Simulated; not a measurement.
# EuPd₂: spin-wave dispersion

EuPd₂, cubic, space group Fd3̄m (No. 227), with a = 7.771 Å. Magnons computed with PBEsol with a Hubbard term (U − J = 6.0 eV on Eu, a chosen value on which the result depends), from exchange couplings between the atomic moments.

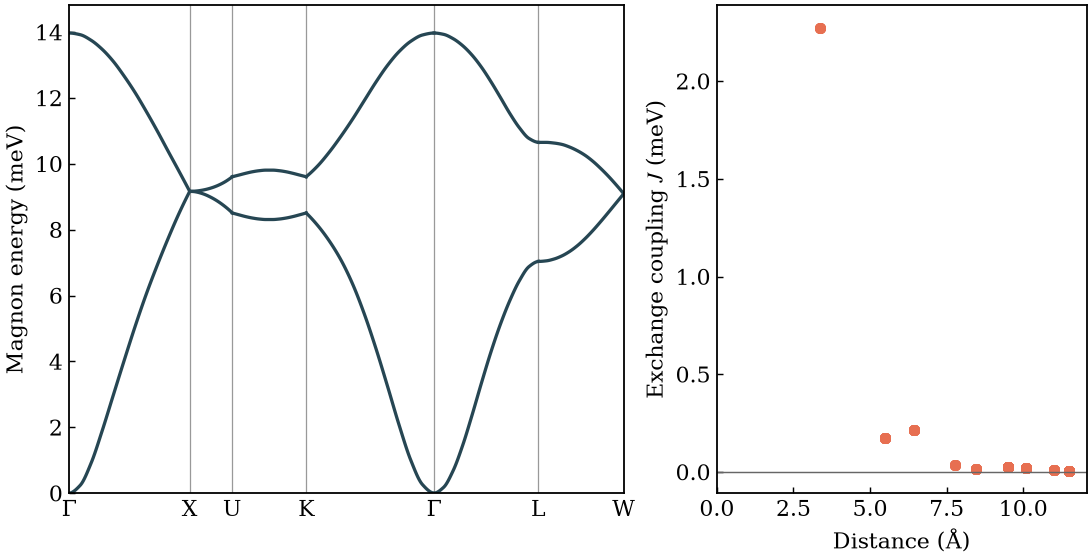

The order computed is ferromagnetic, with moments of 6.95 μB on Eu. It is the lowest of the few orders that were tried for this material, which needn't be the order found in nature. Two branches, one for each magnetic atom of the cell, reach up to 14.0 meV, at Γ. From Γ towards X the energy starts as the square of the wavevector, as it should in a ferromagnet. The right-hand panel shows the strongest couplings. The largest, 2.3 meV between Eu atoms 3.36 Å apart, favours parallel moments. Energies are minus the sum of J e·e′ over all pairs, each counted twice, with unit vectors e. Spin–orbit coupling, which would open a small gap at Γ, and the damping by electron–hole excitations are left out. In a metal that damping can wash out the upper part of the spectrum.

The run (SCF, exchange couplings and bands, from a saved state, PBEsol+U, spin-polarised, EuPd2, 6 atoms, k-mesh 8×8×8, cutoff 420 eV) took 14 min on 4 threads of Arm Neoverse V1, shared host. The earlier runs whose files it reads are not counted.
